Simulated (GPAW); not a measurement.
## Collinear magnetic orders of In2Ni3S2 with GPAW

Wanted: the moments of In2Ni3S2 and the energy of each order that was tried.

Calculated with GPAW 26.7.0; PBE; plane waves with GPAW's PAW setups, scalar-relativistic.

## (1) Set-up

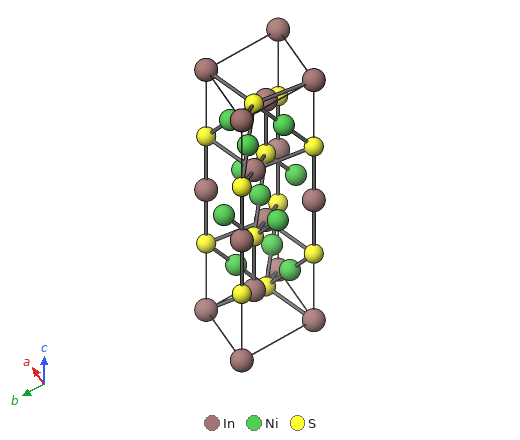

The starting structure, seen from a free direction (indium brown, nickel green, sulfur yellow). This picture shows the conventional cell, with its axes. Bonds to atoms that aren't drawn are left out. Some periodic images of atoms are drawn too.

The cell comes from a database of computed structures and need not be the stable phase.

## (2) Order 1, typed as ferro +++

Parallel moments need no larger cell; this start tests for a ferromagnetic state only.

order1.py

```python
import json
import numpy as np
from ase import Atoms
from ase.parallel import paropen, parprint
from gpaw import GPAW

atoms = Atoms(['In', 'In', 'Ni', 'Ni', 'Ni', 'S', 'S'],
    cell=[[2.68884219, 1.55240376, 4.49403451],
         [-2.68884219, 1.55240376, 4.49403451],
         [0.0, -3.10480753, 4.49403451]],
    scaled_positions=[[0.5, 0.5, 0.5],
         [0.0, 0.0, 0.0],
         [0.5, 0.0, 0.0],
         [0.0, 0.5, 0.0],
         [0.0, 0.0, 0.5],
         [0.72308081, 0.72308081, 0.72308081],
         [0.27691919, 0.27691919, 0.27691919]],
    pbc=True,
    magmoms=[0.0, 0.0, 1.0, 1.0, 1.0, 0.0, 0.0])
atoms.calc = GPAW(mode={'name': 'pw', 'ecut': 550},
    xc='PBE',
    kpts={'size': (8, 8, 8), 'gamma': True},
    occupations={'name': 'fermi-dirac', 'width': 0.05},
    convergence={'density': 1e-05, 'energy': 1e-05},
    maxiter=200,
    symmetry={'tolerance': 1e-4},
    txt='order1.txt')
e = atoms.get_potential_energy(force_consistent=True)
res = {'free_energy': e, 'energy_sigma0': atoms.get_potential_energy(), 'fermi_energy': atoms.calc.get_fermi_level()}
res['moments'] = atoms.get_magnetic_moments().tolist()
res['total'] = atoms.get_magnetic_moment()
parprint('site moments (muB):', np.round(res['moments'], 3))
parprint(f"total moment: {res['total']:.3f} muB")
parprint(f'free energy: {e:.6f} eV')
atoms.calc.write('order1.gpw')
with paropen('results.json', 'w') as f:
    json.dump(res, f)
```

Launch:

```
$ OMP_NUM_THREADS=1 mpirun -n 4 gpaw python order1.py > order1.log
```

Output:

```text
site moments (muB): [-0. -0. -0. -0. -0. -0. -0.]
total moment: 0.000 muB
free energy: -38.383672 eV

--- order1.txt ---
Input parameters:
  mode=PW(ecut=550),
  convergence={'density': 1e-05, 'energy': 1e-05},
  kpts=MonkhorstPack(size=(8, 8, 8), gamma=True),
  maxiter=200,
  occupations=Occupations(name='fermi-dirac', width=0.05),
  symmetry=Symmetry(tolerance=0.0001),
  xc=XC(name='PBE')

Diagonalizing LCAO Hamiltonian
Converting LCAO to pw mode

           S

           In

           S
         Ni    Ni
          Ni

           In

Atoms  # Å, Bohr magnetons
|   | symbol |         x |         y |        z |    initial magnetic moments |
|---|--------|-----------|-----------|----------|-----------------------------|
| 0 |     In |  0.000000 | -0.000000 | 6.741052 | ( 0.0000,  0.0000,  0.0000) |
| 1 |     In |  0.000000 |  0.000000 | 0.000000 | ( 0.0000,  0.0000,  0.0000) |
| 2 |     Ni |  1.344421 |  0.776202 | 2.247017 | ( 0.0000,  0.0000,  1.0000) |
| 3 |     Ni | -1.344421 |  0.776202 | 2.247017 | ( 0.0000,  0.0000,  1.0000) |
| 4 |     Ni |  0.000000 | -1.552404 | 2.247017 | ( 0.0000,  0.0000,  1.0000) |
| 5 |      S |  0.000000 | -0.000000 | 9.748650 | ( 0.0000,  0.0000,  0.0000) |
| 6 |      S |  0.000000 | -0.000000 | 3.733453 | ( 0.0000,  0.0000,  0.0000) |

Unit cell  # Å
| periodic |         x |         y |        z |  lengths |    angles |
|----------|-----------|-----------|----------|----------|-----------|
|      yes |  2.688842 |  1.552404 | 4.494035 | 5.462250 | 58.978345 |
|      yes | -2.688842 |  1.552404 | 4.494035 | 5.462250 | 58.978345 |
|      yes |  0.000000 | -3.104808 | 4.494035 | 5.462250 | 58.978345 |

Number of symmetries: 12

BZ-sampling:
  Number of BZ points: 512
  Number of IBZ points: 65

  Monkhorst-Pack size: [8, 8, 8]
  Monkhorst-Pack shift: [0.0625, 0.0625, 0.0625]

K-points  # in reciprocal-cell coordinates
|     |                                coordinates |     weight |
|-----|--------------------------------------------|------------|
|   0 | (  0.00000000,   0.00000000,   0.00000000) | 0.00195312 |
|   1 | (  0.12500000,   0.00000000,  -0.12500000) | 0.01171875 |
|   2 | (  0.12500000,   0.00000000,   0.00000000) | 0.01171875 |
|   3 | (  0.12500000,   0.12500000,  -0.12500000) | 0.01171875 |
|   4 | (  0.12500000,   0.12500000,   0.00000000) | 0.01171875 |
|   5 | (  0.12500000,   0.12500000,   0.12500000) | 0.00390625 |
|   6 | (  0.25000000,  -0.12500000,  -0.12500000) | 0.01171875 |
|   7 | (  0.25000000,   0.00000000,  -0.25000000) | 0.01171875 |
|   8 | (  0.25000000,   0.00000000,  -0.12500000) | 0.02343750 |
|   9 | (  0.25000000,   0.00000000,   0.00000000) | 0.01171875 |
| ... |                                            |            |
|  64 | (  0.50000000,   0.50000000,   0.50000000) | 0.00195312 |

Plane wave coefficients: 3315
Cutoff: 550.0 eV

Spin-components: 2 (collinear spins)
Bands:           58
Projectors:      40
Spin-degeneracy: 1
Datatype:        complex128

Parallelization:
  kpt:    4
  domain: 1
  band:   1

Density:
  Valence electrons: 86.0
  Components: 2
  Grid points: [30 30 30]
  Charge: 0.0  # |e|

Potential:
  Grid points: [30 30 30]

species:
  In:
    name:    Indium
    Z:       49.0
    valence: 13
    core:    36
    charge:  0.0  # [|e|]
    compensation charges:
      type: gauss
      rc: 0.36  # [Å]
      lmax: 2
    cutoffs:
      filter: 2.09  # [Å]
      core: 2.48  # [Å]
    projectors
    | kind |    occ | energy [eV] | rcut [Å] |
    |------|--------|-------------|----------|
    |   5s |  2.000 |      -8.203 |    1.185 |
    |   5p |  1.000 |      -2.521 |    1.244 |
    |   4d | 10.000 |     -18.629 |    1.148 |
    |    s |        |      19.008 |    1.185 |
    |    p |        |      24.691 |    1.244 |
    |    d |        |       8.583 |    1.148 |

    Using partial waves for In as LCAO basis

  Ni:
    name:    Nickel
    Z:       28.0
    valence: 16
    core:    12
    charge:  0.0  # [|e|]
    compensation charges:
      type: gauss
      rc: 0.36  # [Å]
      lmax: 2
    cutoffs:
      filter: 2.14  # [Å]
      core: 1.98  # [Å]
    projectors
    | kind |    occ | energy [eV] | rcut [Å] |
    |------|--------|-------------|----------|
    |   4s |  2.000 |      -5.642 |    1.164 |
    |   3p |  6.000 |     -71.394 |    1.207 |
    |   4p |  0.000 |      -1.226 |    1.207 |
    |   3d |  8.000 |      -8.875 |    1.138 |
    |    s |        |      21.570 |    1.164 |
    |    d |        |      18.337 |    1.138 |

    Using partial waves for Ni as LCAO basis

  S:
    name:    Sulfur
    Z:       16.0
    valence: 6
    core:    10
    charge:  0.0  # [|e|]
    compensation charges:
      type: gauss
      rc: 0.24  # [Å]
      lmax: 2
    cutoffs:
      filter: 1.77  # [Å]
      core: 1.66  # [Å]
    projectors
    | kind |    occ | energy [eV] | rcut [Å] |
    |------|--------|-------------|----------|
    |   3s |  2.000 |     -17.254 |    0.974 |
    |   3p |  4.000 |      -7.008 |    0.979 |
    |    s |        |       9.957 |    0.974 |
    |    p |        |      20.203 |    0.979 |
    |    d |        |       0.000 |    0.900 |

    Using partial waves for S as LCAO basis

Reference energy: -465770.074457  # eV

eigensolver:
  PPCG
  Converge bands: occupied
  niter=2

density mixing:
  MSR1-Mixer
  Pratt-step length: 0.05
  Maximum mixing coefficient: 0.75
  Old densities: 10
  SVD Regularization: 0.005
  Good broyden scale: 1.0
  Trust region scale: 1.0
  Backstep threshold: 4.0
  History deletion threshold: 6.0
  Fourier metric: weight=20.0, sigma=0.015

occupation numbers:
  Fermi-Dirac:
    width: 0.0500  # eV

poisson solver:
  ecut: 4400.0  # eV

xc functional:
  name: PBE with 2 nearest neighbor stencil

convergence criteria:
- Maximum integral of absolute [dens]ity change: 1e-05 electrons / valence electron
- Maximum [total energy] change in last 3 cyles: 1e-05 eV / valence electron
- Maximum integral of absolute [eigenst]ate change: 4e-08 eV^2 / valence electron
maximum number of iterations: 200

SCF iterations
|iter     |      energy | eigst |  dens |  magmom |
|---------|-------------|-------|-------|---------|
|iter:   1|       0s |  -41.879755 | +0.57 |       |  +3.0034|
|iter:   2|      13s |  -39.893360 | -0.69 | -1.02 |  +2.8681|
|iter:   3|      27s |  -38.190908 | -0.89 | -1.11 |  +2.2425|
|iter:   4|      40s |  -38.270434 | -1.90 | -1.42 |  +1.7509|
|iter:   5|      54s |  -38.327233 | -1.87 | -1.52 |  +0.8602|
|iter:   6|      68s |  -38.359483 | -2.62 | -2.07 |  +0.3841|
|iter:   7|      81s |  -38.365120 | -3.25 | -2.38 |  +0.2343|
|iter:   8|      95s |  -38.369300 | -3.70 | -2.54 |  +0.0909|
|iter:   9|     108s |  -38.370153 | -4.14 | -2.76 |  +0.0344|
|iter:  10|     122s |  -38.370328 | -4.92 | -3.24 |  +0.0234|
|iter:  11|     135s |  -38.370369c| -5.61 | -3.72 |  +0.0146|
|iter:  12|     149s |  -38.370381c| -5.99 | -3.97 |  +0.0057|
|iter:  13|     162s |  -38.370384c| -6.57 | -4.39 |  +0.0011|
|iter:  14|     176s |  -38.370384c| -7.46c| -4.89 |  +0.0000|
|iter:  15|     182s |  -38.370384c| -7.91c| -5.26c|  +0.0000|

Converged in 15 steps
Energy contributions relative to reference atoms: (reference = -465770.074457)

Energy contributions:
  Kinetic:          65.592252
  Coulomb:         -53.337234
  Zero:              0.632397
  External:          0.000000
  Xc:              -51.244511
  Entropy:          -0.026577
  Spinorbit:         0.000000
  ----------------------------
  Free energy:     -38.383672
  Extrapolated:    -38.370384

dipole moment: (-0.000000, 0.000000, -99.886171)  # |e|*Ang

Total magnetic moment: (0.000000, 0.000000, 0.000002)

Local magnetic moments
|        x |        y |         z |
|----------|----------|-----------|
| 0.000000 | 0.000000 | -0.000006 |  # In   0
| 0.000000 | 0.000000 | -0.000002 |  # In   1
| 0.000000 | 0.000000 | -0.000010 |  # Ni   2
| 0.000000 | 0.000000 | -0.000010 |  # Ni   3
| 0.000000 | 0.000000 | -0.000010 |  # Ni   4
| 0.000000 | 0.000000 | -0.000001 |  # S    5
| 0.000000 | 0.000000 | -0.000001 |  # S    6

Fermi level: 8.269
Eigenvalues  # (at kpt = [0.000, 0.000, 0.000])
| band index |      eig [eV] | occ [0-1] |      eig [eV] | occ [0-1] |
|------------|---------------|-----------|---------------|-----------|
|          0 |       -55.928 |     1.000 |       -55.928 |     1.000 |
|        ... |               |           |               |           |
|         37 |         6.610 |     1.000 |         6.610 |     1.000 |
|         38 |         6.610 |     1.000 |         6.610 |     1.000 |
|         39 |         6.713 |     1.000 |         6.713 |     1.000 |
|         40 |         6.964 |     1.000 |         6.964 |     1.000 |
|         41 |         6.964 |     1.000 |         6.964 |     1.000 |
|         42 |         7.567 |     1.000 |         7.567 |     1.000 |
|         43 |         7.992 |     0.996 |         7.992 |     0.996 |
|         44 |         7.992 |     0.996 |         7.992 |     0.996 |
|         45 |         8.826 |     0.000 |         8.826 |     0.000 |
|         46 |         8.875 |     0.000 |         8.875 |     0.000 |
|         47 |        12.105 |     0.000 |        12.105 |     0.000 |
|         48 |        12.105 |     0.000 |        12.105 |     0.000 |
|         49 |        13.091 |     0.000 |        13.091 |     0.000 |
|         50 |        13.091 |     0.000 |        13.091 |     0.000 |
|         51 |        13.482 |     0.000 |        13.482 |     0.000 |
|         52 |        17.077 |     0.000 |        17.077 |     0.000 |
|        ... |               |           |               |           |
|         57 |        19.649 |     0.000 |        19.649 |     0.000 |

No gap
No difference between direct/indirect transitions
```

Elapsed: 3.4 min, on 4 MPI ranks of Arm Neoverse V1, shared host; peak memory 1.4 GiB; 14 min of CPU time.

The spin moment in the augmentation sphere vanishes on all atoms.

Read from the output:

* final state: non-magnetic

After 15 cycles the seed has died away: no moment is left.

(Part 1 of 2 ends here.)

[Logs and program files are shortened in this print: banners, set-up blocks, solver, clock and traceback lines can be left out without a mark of their own.]

[Logs are printed without paths, hosts, clocks, repeated set-up lines and the standing remarks that a program may print on its own settings, such as how far it seeks lower states.]

[Hosts, paths, dates, database ids (printed as entryN), source tags and the programs' standing remarks are cut or masked in the printed files.]

[Where a cell is said to come from a database of computed structures, the database is the Materials Project.]
